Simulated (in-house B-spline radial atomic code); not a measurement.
**U⁶⁶⁺: excited configurations**

Wanted: excitation energies of U⁶⁶⁺ as differences of total energies (ΔSCF).

The numbers are computed with in-house B-spline radial atomic code version 1 (Dirac-Hartree-Fock, average of configuration, Fermi nucleus, basis-set limit), except any that are marked as measured or tabulated.

## Step 1: What is computed

* element: uranium (Z = 92)
* charge: +66
* electrons: 26
* configuration: [Ar] 3d8
* Hamiltonian: Dirac-Coulomb
* nucleus: Fermi, rms radius 5.857 fm

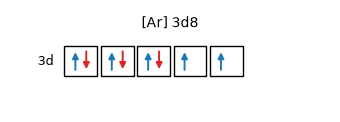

Outer shells as boxes.

The boxes draw the filling by Hund's rule, which heavy ions in jj coupling don't follow; these runs average over all states of the configuration.

The run's settings:

```ini
Z = 92
electrons = 26.0
configuration = [Ar] 3d8
hamiltonian = dirac
method = hf
spin_polarised = False
nucleus = fermi
rms_radius = 5.8571
mass_number = 238
atomic_mass = 238.050786936
speed_of_light = 137.035999084
```

This reference run was done before. Its total energy is -23853.846809 hartree, and its levels are (the highest eight at most):

```csv
orbital,occupation,energy (eV),<r> (bohr)
2s1/2,2,-26384.2,0.05632
2p1/2,2,-25604.2,0.04564
2p3/2,4,-21741.7,0.05571
3s1/2,2,-9726.59,0.1431
3p1/2,2,-9388.64,0.1341
3p3/2,4,-8429.36,0.1504
3d3/2,3.2,-7945.39,0.1291
3d5/2,4.8,-7747.35,0.1339
```

## Step 2: [Ne] 3s2 3p5 3d8 5f1

Changes to the settings of step 1:

```diff
@@ -2,3 +2,3 @@
 electrons = 26.0
-configuration = [Ar] 3d8
+configuration = [Ne] 3s2 3p5 3d8 5f1
 hamiltonian = dirac
```

The program writes no log. Results of the run, from its result record (rounded, main fields):

```text
status: converged
scf [iteration, energy, orbital gradient]:
  - [1, -23533.6913642, 14.8]
  - [2, -23624.1532175, 1.0]
  - [3, -23624.786547, 0.454]
  - [4, -23624.9171762, 0.206]
  - [5, -23624.9507127, 0.0209]
  - [6, -23624.9510097, 7.46e-05]
  - [7, -23624.9510097, 7.26e-07]
energy [hartree]: {"total": -23624.9510097, "kinetic": 29591.9198796, "nuclear": -56115.904145, "coulomb": 3178.37423264, "exact_exchange": -279.340976987}
breit [hartree]: {"gaunt": 37.21787, "retardation": -3.69078, "frequency_dependence": -0.9396618}
qed [hartree]: {"self_energy": 33.40458, "uehling": -8.35923, "wichmann_kroll": 0.4452161}
total_with_corrections [hartree]: -23566.8387756
orbitals [hartree, bohr; first row names the columns]:
  - ["name", "occ", "eps", "<r>"]
  - ["1s1/2", 2.0, -4453.4035, 0.013654]
  - ["2s1/2", 2.0, -974.41682, 0.056279]
  - ["2p1/2", 2.0, -945.95237, 0.045639]
  - ["2p3/2", 4.0, -803.75985, 0.055708]
  - ["3s1/2", 2.0, -360.19518, 0.1427]
  - ["3p1/2", 1.6667, -348.31972, 0.13364]
  - ["3p3/2", 3.3333, -312.85481, 0.14975]
  - ["3d3/2", 3.2, -295.28029, 0.12849]
  - ["3d5/2", 4.8, -287.94499, 0.1333]
  - ["5f5/2", 0.42857, -92.8006, 0.44967]
  - ["5f7/2", 0.57143, -92.322552, 0.45288]
sum_r [bohr^k]: {"-1": 610.103, "1": 2.963792, "2": 0.5890507}
energy_minus_base [hartree]: 228.895799
energy_minus_base_with_corrections [hartree]: 228.281756
```

Run time: 0.65 s. Hardware: 1 thread, shared host.

energy_minus_base is the energy less that of the reference run.

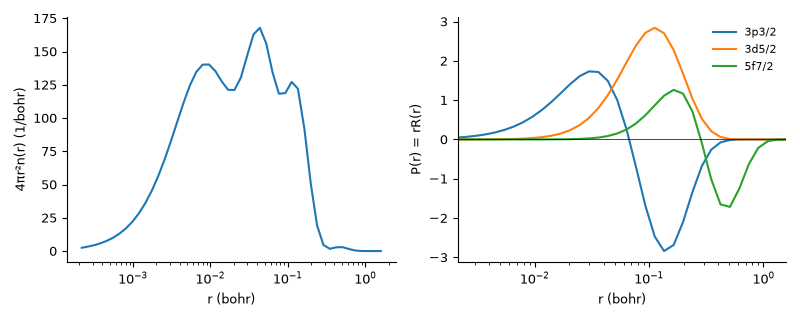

Radial density (left) and the radial functions of 3p3/2, 3d5/2, 5f7/2 (right).

On the record's full grid the radial density has clear maxima near r = 0.0096, 0.043, 0.11, 0.51 bohr.

X-ray form factor of the spherical density:

```csv
sinθ/λ (1/Å),f (electrons)
0,26.000
0.1,25.957
0.2,25.829
0.3,25.620
0.4,25.340
0.6,24.600
0.8,23.689
1,22.679
1.4,20.515
1.8,18.234
2.5,14.182
4,8.047
6,5.188
```

## Step 3: [Ar] 3d7 5f1

Changes to the settings of step 2:

```diff
@@ -2,3 +2,3 @@
 electrons = 26.0
-configuration = [Ne] 3s2 3p5 3d8 5f1
+configuration = [Ar] 3d7 5f1
 hamiltonian = dirac
```

Main fields:

```text
status: converged
scf [iteration, energy, orbital gradient]:
  - [1, -23571.2608566, 11.9]
  - [2, -23658.2059129, 0.77]
  - [3, -23658.7603615, 0.349]
  - [4, -23658.8757319, 0.158]
  - [5, -23658.9057259, 0.0149]
  - [6, -23658.905967, 4.87e-05]
  - [7, -23658.905967, 5.89e-07]
energy [hartree]: {"total": -23658.905967, "kinetic": 29670.773817, "nuclear": -56221.8548669, "coulomb": 3173.9309008, "exact_exchange": -281.755817876}
breit [hartree]: {"gaunt": 37.54283, "retardation": -3.732698, "frequency_dependence": -0.9659723}
qed [hartree]: {"self_energy": 33.48128, "uehling": -8.367107, "wichmann_kroll": 0.4457561}
total_with_corrections [hartree]: -23600.467565
orbitals [hartree, bohr; first row names the columns]:
  - ["name", "occ", "eps", "<r>"]
  - ["1s1/2", 2.0, -4452.701, 0.013655]
  - ["2s1/2", 2.0, -974.77136, 0.056288]
  - ["2p1/2", 2.0, -946.21174, 0.045615]
  - ["2p3/2", 4.0, -804.13435, 0.055663]
  - ["3s1/2", 2.0, -360.80987, 0.14262]
  - ["3p1/2", 2.0, -348.50106, 0.13362]
  - ["3p3/2", 4.0, -312.95981, 0.14975]
  - ["3d3/2", 2.8, -295.82, 0.12838]
  - ["3d5/2", 4.2, -288.45594, 0.13319]
  - ["5f5/2", 0.42857, -92.827508, 0.44949]
  - ["5f7/2", 0.57143, -92.347426, 0.45272]
sum_r [bohr^k]: {"-1": 611.2547, "1": 2.975461, "2": 0.5927917}
energy_minus_base [hartree]: 194.940842
energy_minus_base_with_corrections [hartree]: 194.652967
```

Wall time 0.53 s (1 thread, shared host).

## Step 4: Run with [Ar] 3d7 4p1

Changes to the settings of step 3:

```diff
@@ -2,3 +2,3 @@
 electrons = 26.0
-configuration = [Ar] 3d7 5f1
+configuration = [Ar] 3d7 4p1
 hamiltonian = dirac
```

Main fields:

```text
status: converged
scf [iteration, energy, orbital gradient]:
  - [1, -23647.003568, 11.9]
  - [2, -23732.7615126, 0.915]
  - [3, -23733.4033717, 0.413]
  - [4, -23733.5347474, 0.187]
  - [5, -23733.5681305, 0.0178]
  - [6, -23733.5684483, 4.97e-05]
  - [7, -23733.5684483, 6.06e-07]
energy [hartree]: {"total": -23733.5684483, "kinetic": 29764.615133, "nuclear": -56424.0254597, "coulomb": 3208.43881827, "exact_exchange": -282.596939852}
breit [hartree]: {"gaunt": 37.77195, "retardation": -3.768385, "frequency_dependence": -0.9759467}
qed [hartree]: {"self_energy": 33.50784, "uehling": -8.369149, "wichmann_kroll": 0.4459098}
total_with_corrections [hartree]: -23674.9219296
orbitals [hartree, bohr; first row names the columns]:
  - ["name", "occ", "eps", "<r>"]
  - ["1s1/2", 2.0, -4450.6501, 0.013656]
  - ["2s1/2", 2.0, -973.21524, 0.056301]
  - ["2p1/2", 2.0, -944.57702, 0.045626]
  - ["2p3/2", 4.0, -802.59001, 0.055678]
  - ["3s1/2", 2.0, -359.69386, 0.14269]
  - ["3p1/2", 2.0, -347.37526, 0.13369]
  - ["3p3/2", 4.0, -311.87879, 0.14985]
  - ["3d3/2", 2.8, -294.63772, 0.12849]
  - ["3d5/2", 4.2, -287.2906, 0.13331]
  - ["4p1/2", 0.33333, -175.68175, 0.27218]
  - ["4p3/2", 0.66667, -162.99268, 0.29474]
sum_r [bohr^k]: {"-1": 613.4523, "1": 2.812919, "2": 0.4551929}
energy_minus_base [hartree]: 120.27836
energy_minus_base_with_corrections [hartree]: 120.198603
```

It took 0.43 s on 1 thread, shared host.

## Step 5: Configuration [Ar] 3d7 4d1

Changes to the settings of step 4:

```diff
@@ -2,3 +2,3 @@
 electrons = 26.0
-configuration = [Ar] 3d7 4p1
+configuration = [Ar] 3d7 4d1
 hamiltonian = dirac
```

Main fields:

```text
status: converged
scf [iteration, energy, orbital gradient]:
  - [1, -23633.1595538, 11.9]
  - [2, -23719.6168359, 0.801]
  - [3, -23720.2500409, 0.361]
  - [4, -23720.3802212, 0.163]
  - [5, -23720.4135028, 0.0159]
  - [6, -23720.4138061, 5.39e-05]
  - [7, -23720.4138061, 7.08e-07]
energy [hartree]: {"total": -23720.4138061, "kinetic": 29735.1908973, "nuclear": -56382.5994943, "coulomb": 3209.35406386, "exact_exchange": -282.35927302}
breit [hartree]: {"gaunt": 37.64988, "retardation": -3.752884, "frequency_dependence": -0.9663322}
qed [hartree]: {"self_energy": 33.48081, "uehling": -8.366221, "wichmann_kroll": 0.4457094}
total_with_corrections [hartree]: -23661.8885911
orbitals [hartree, bohr; first row names the columns]:
  - ["name", "occ", "eps", "<r>"]
  - ["1s1/2", 2.0, -4450.937, 0.013655]
  - ["2s1/2", 2.0, -973.15842, 0.056297]
  - ["2p1/2", 2.0, -944.5532, 0.045624]
  - ["2p3/2", 4.0, -802.52589, 0.055677]
  - ["3s1/2", 2.0, -359.60238, 0.14271]
  - ["3p1/2", 2.0, -347.25902, 0.13372]
  - ["3p3/2", 4.0, -311.77567, 0.14988]
  - ["3d3/2", 2.8, -294.56727, 0.12848]
  - ["3d5/2", 4.2, -287.22278, 0.1333]
  - ["4d3/2", 0.4, -155.66565, 0.27838]
  - ["4d5/2", 0.6, -153.00398, 0.28428]
sum_r [bohr^k]: {"-1": 613.0019, "1": 2.807771, "2": 0.452483}
energy_minus_base [hartree]: 133.433003
energy_minus_base_with_corrections [hartree]: 133.231941
```

It took 0.55 s on 1 thread, shared host.

## Step 6: Run with [Ar] 3d7 7d1

Changes to the settings of step 5:

```diff
@@ -2,3 +2,3 @@
 electrons = 26.0
-configuration = [Ar] 3d7 4d1
+configuration = [Ar] 3d7 7d1
 hamiltonian = dirac
```

Main fields:

```text
status: converged
scf [iteration, energy, orbital gradient]:
  - [1, -23526.8726739, 11.9]
  - [2, -23613.9949508, 0.767]
  - [3, -23614.5173183, 0.349]
  - [4, -23614.6266214, 0.159]
  - [5, -23614.6552571, 0.0144]
  - [6, -23614.6554739, 4.4e-05]
  - [7, -23614.6554739, 6.16e-07]
energy [hartree]: {"total": -23614.6554739, "kinetic": 29626.7663509, "nuclear": -56100.2485833, "coulomb": 3140.22701785, "exact_exchange": -281.400259339}
breit [hartree]: {"gaunt": 37.54307, "retardation": -3.731753, "frequency_dependence": -0.9663143}
qed [hartree]: {"self_energy": 33.48274, "uehling": -8.367219, "wichmann_kroll": 0.4457621}
total_with_corrections [hartree]: -23556.2149512
orbitals [hartree, bohr; first row names the columns]:
  - ["name", "occ", "eps", "<r>"]
  - ["1s1/2", 2.0, -4454.0263, 0.013655]
  - ["2s1/2", 2.0, -976.13332, 0.056289]
  - ["2p1/2", 2.0, -947.56454, 0.045616]
  - ["2p3/2", 4.0, -805.49584, 0.055665]
  - ["3s1/2", 2.0, -362.13148, 0.14259]
  - ["3p1/2", 2.0, -349.82955, 0.13359]
  - ["3p3/2", 4.0, -314.26585, 0.1497]
  - ["3d3/2", 2.8, -297.15098, 0.12833]
  - ["3d5/2", 4.2, -289.78271, 0.13314]
  - ["7d3/2", 0.4, -48.580998, 0.98912]
  - ["7d5/2", 0.6, -48.115164, 0.99924]
sum_r [bohr^k]: {"-1": 609.9329, "1": 3.518633, "2": 1.474731}
energy_minus_base [hartree]: 239.191335
energy_minus_base_with_corrections [hartree]: 238.905581
```

Wall time 0.75 s (1 thread, shared host).

## Step 7: Energies above the reference

| net move | configuration | energy above the reference (eV) | with Breit, QED, recoil (eV) | largest <r> (bohr) |
| --- | --- | --- | --- | --- |
| 3d → 4p | [Ar] 3d7 4p1 | 3272.94 | 3270.77 | 0.295 |
| 3d → 4d | [Ar] 3d7 4d1 | 3630.90 | 3625.43 | 0.284 |
| 3d → 5f | [Ar] 3d7 5f1 | 5304.61 | 5296.78 | 0.453 |
| 3p → 5f | [Ne] 3s2 3p5 3d8 5f1 | 6228.57 | 6211.86 | 0.453 |
| 3d → 7d | [Ar] 3d7 7d1 | 6508.73 | 6500.95 | 0.999 |

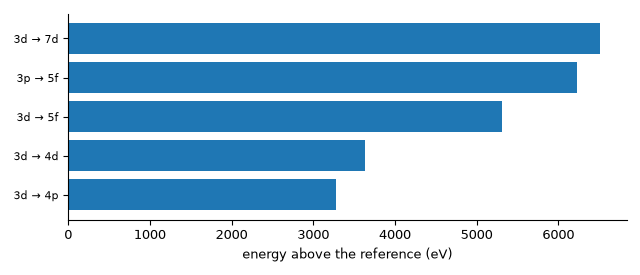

Energy of each configuration above the reference.

Quantum defects of the promoted electron, δ = n − ζ/√(−2ε) with ζ = 67 and ε its orbital energy in hartree:

| promotion | δ |
| --- | --- |
| 3d → 4p | 0.336 |
| 3d → 4d | 0.183 |
| 3d → 5f | 0.075 |
| 3p → 5f | 0.075 |
| 3d → 7d | 0.183 |

What this shows: The lowest of them is 3d → 4p at 3272.94 eV and the highest 3d → 7d at 6508.73 eV. Of those tabulated, the defect is largest for 4p (0.34) and least for 5f (0.07). Two partly filled shells share a symmetry and can mix in the average, which may lower the energy, for: 3d → 4d; 3d → 7d. These are averages over configurations, without correlation, not spectroscopic levels.
